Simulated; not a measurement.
**NbSiH2 (doublet): geometry optimisation**

Aim: relax a generated start of NbSiH2 (doublet) and see which bonds hold.

Program: an electronic-structure code, Gaussian basis. Level of theory: UKS PBE0/def2-TZVP. These are calculated values, not measurements.

**1. The starting structure**

4 atoms, charge 0, spin multiplicity 2.

Atoms are counted from 1 here; the program's logs count them from 0.

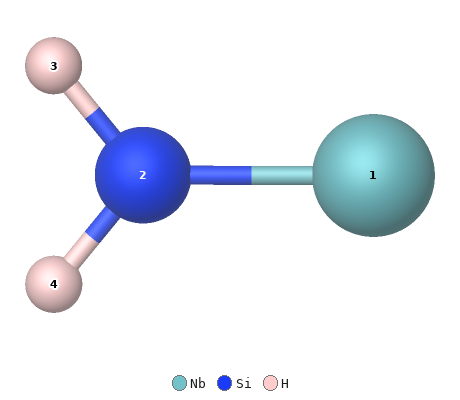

As it starts; niobium teal, silicon blue, hydrogen pink; atoms are numbered from 1 in the order of the file.

The start was built by rule and, where that kept it together, relaxed with GFN2-xTB. Sticks and bond lists go by distance. No spin-orbit coupling is included. Elements past krypton take def2 core potentials. 

**2. The run**

File in.yaml:

```yaml
crystal:
  periodic: [false, false, false]
  atoms:
    - {symbol: Nb, position_ang: [-0.609023, 0.000231, -0.000666]}
    - {symbol: Si, position_ang: [1.816673, -0.000689, 0.001986]}
    - {symbol: H, position_ang: [2.758517, 1.153080, 0.000491]}
    - {symbol: H, position_ang: [2.757636, -1.155172, 0.005538]}
basis:
  gaussian: {orbitals: def2-TZVP}
magnetization: {spin_polarized: true, initial_magnetization: 1}
hamiltonian: {xc: pbe0}
relax: {f_tol: 0.004, max_steps: 80}
```

Started as:

```
> dft run in.yaml --threads 1 --pin off --events-out ev --progress --plain --max-ram 2176MiB
```

The log of the run, shortened:

```text
Functional definition: PBE0
  name "PBE0"
  cite "Adamo & Barone, J. Chem. Phys. 110, 6158 (1999) doi:10.1063/1.478522"
  cite "Perdew, Burke & Ernzerhof, Phys. Rev. Lett. 77, 3865 (1996) doi:10.1103/PhysRevLett.77.3865"
  parent pbe
[...]
727 factors; their error is unknown
[...]
mean field -9452.41454687 eV, -347.3698275208 hartree, gradient 3.8e-8 eV, S^2 2.065017; 22 other end points of the search recorded, 0 dependent functions left out
[...]
reference -9452.41457826 eV, -347.3698286744 hartree; 15, 14 occupied and 74, 75 virtual orbitals, 727 factors
relax step   1: F+E_penalty+E_count = -9452.41454687 eV  Δ(F+E_penalty+E_count) = +0.000e0 eV  max|allowed force component| = 5.691e-1 eV/Å  Δτ_max = 0.0000 Å  (1325 SCF iters, accepted)
[...]
relax step   3: F+E_penalty+E_count = -9452.44205214 eV  Δ(F+E_penalty+E_count) = -2.673e-3 eV  max|allowed force component| = 1.842e-2 eV/Å  Δτ_max = 0.0187 Å  (160 SCF iters, accepted)
[...]
relax step   4: F+E_penalty+E_count = -9452.44206109 eV  Δ(F+E_penalty+E_count) = -8.950e-6 eV  max|allowed force component| = 3.458e-3 eV/Å  Δτ_max = 0.0006 Å  (123 SCF iters, accepted)
727 factors; their error is unknown
[...]
mean field -9452.44206109 eV, -347.3708386496 hartree, gradient 7.5e-6 eV, S^2 1.979289; 11 other end points of the search recorded, 0 dependent functions left out
[...]
reference -9452.44209223 eV, -347.3708397941 hartree; 15, 14 occupied and 74, 75 virtual orbitals, 727 factors
Total energy: -9452.44209223 eV, -347.3708397941 hartree
Atom 0 at    -0.549733     0.000209    -0.000601 Å, force     0.000756    -0.000000     0.000001 eV/Å
Atom 1 at     1.818535    -0.000690     0.001988 Å, force    -0.003458     0.000001    -0.000004 eV/Å
Atom 2 at     2.727956     1.191839     0.000373 Å, force     0.001352     0.001554    -0.000002 eV/Å
Atom 3 at     2.727045    -1.193907     0.005589 Å, force     0.001351    -0.001555     0.000005 eV/Å
Dipole moment:    -0.827746     0.000314    -0.000905 e Å
```

Run time: 100 s. Hardware: 1 thread of Intel Xeon 6975P-C, shared host; peak memory 0.26 GiB.

The steps of the relaxation:

```
step  energy from step 1 (eV)  largest force component (eV/Å)
   1                   0.0000                          0.5691
   2                  -0.0248                          0.1369
   3                  -0.0275                          0.0184
   4                  -0.0275                          0.0035
```

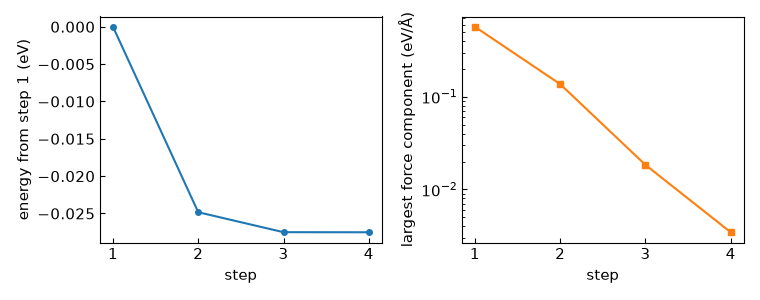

Energy and force, step by step.

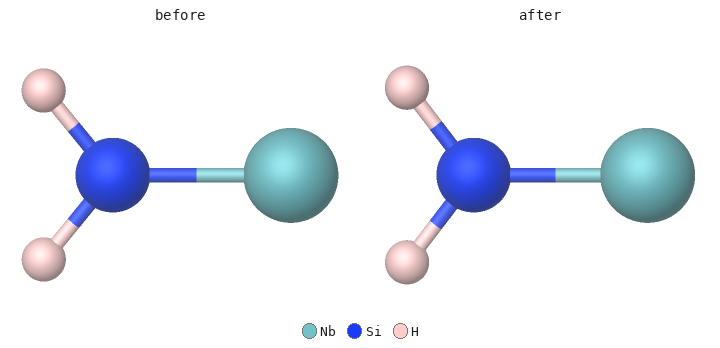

Before and after, at one scale.

Bond lengths before and after, largest changes first:

```
   bond  before (Å)  after (Å)  change (Å)
Nb1–Si2       2.426      2.368      -0.057
 Si2–H3       1.489      1.500      +0.010
 Si2–H4       1.489      1.500      +0.010
```

Mulliken charges at the end point, from the report:

```csv
atom,value (e)
Nb1,0.23
Si2,-0.18
H3,-0.02
H4,-0.02
```

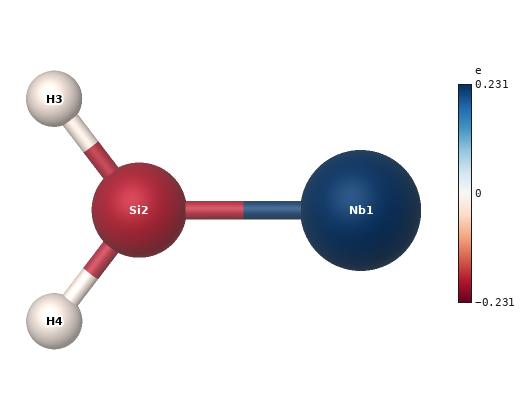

Mulliken charges at the end point, from the report, as colours on the atoms.

At the end: Bond lengths: Nb1–Si2 2.368 Å, Si2–H3 1.500 Å, Si2–H4 1.500 Å. Angles: Nb1–Si2–H3 127.3°, Nb1–Si2–H4 127.3°, H3–Si2–H4 105.4°.

**3. Outcome**

| quantity | value |
| --- | --- |
| steps | 4 |
| energy gained | 0.028 eV |
| shift from the start (rms) | 0.046 Å |
| total energy | -9452.4421 eV |
| dipole moment | 3.98 D |
| ⟨S²⟩ | 1.979 |

**Reading.** The bonds of the start are those of the end. Nb1–Si2 went from 2.426 to 2.368 Å. The determinant is spin-contaminated (excess 1.23). No vibrations were run, so this is a stationary point, not a proven minimum, and this spin need not be the ground state's.
